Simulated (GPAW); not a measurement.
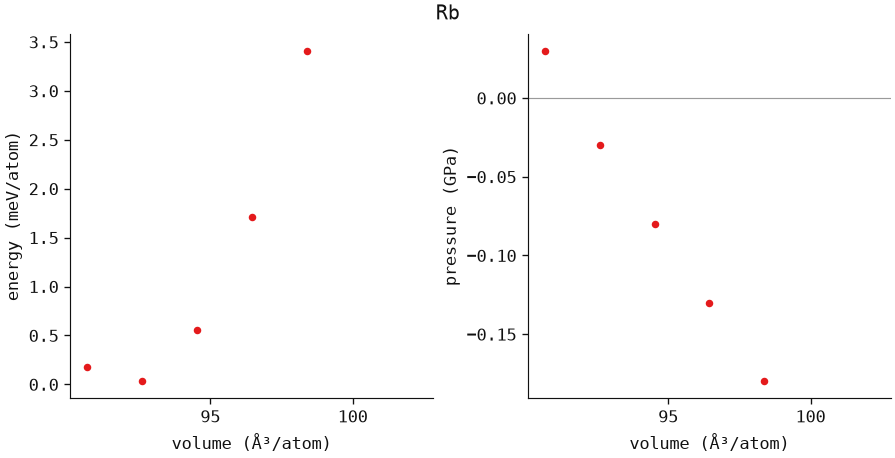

The plot gives the computed energy and pressure against volume for Rb, space group Fm-3m (No. 225).

The given structure:
```xyz
1
Lattice="0.0000 3.6399 3.6399 3.6399 0.0000 3.6399 3.6399 3.6399 0.0000" Properties=species:S:1:pos:R:3 pbc="T T T"
Rb    0.0000    0.0000    0.0000
```

Method: PAW DFT in plane waves, on a grid or in atomic orbitals, no spin polarisation; energies at scaled volumes of the given cell, shape and fractions fixed, counted from the fit's minimum, third-order Birch-Murnaghan fit (GPAW 26.7.0). Level: PBE.

```json
{"setting": "k mesh", "value": "6×6×6"}
{"setting": "occupations", "value": "Fermi–Dirac"}
{"setting": "smearing width", "value": "0.05 eV"}
{"setting": "potentials", "value": "GPAW PAW data sets (gpaw data 1.2.1)"}
{"setting": "wave cutoff", "value": "600 eV"}
{"setting": "program settings", "value": "basis pw"}
```

The points at volume 100.3 Å³/atom and 102.2 Å³/atom are left out of the plot. What values does the calculation give there?

```tsv
volume (Å³/atom)	energy (meV/atom)	pressure (GPa)
100.3	5.61	-0.21
102.2	8.27	-0.25
```

Time and hardware: the PBE equation of state behind this took 32 s on one thread of Intel Xeon 6975P-C (Granite Rapids). The host was shared with other jobs, which can slow a run.
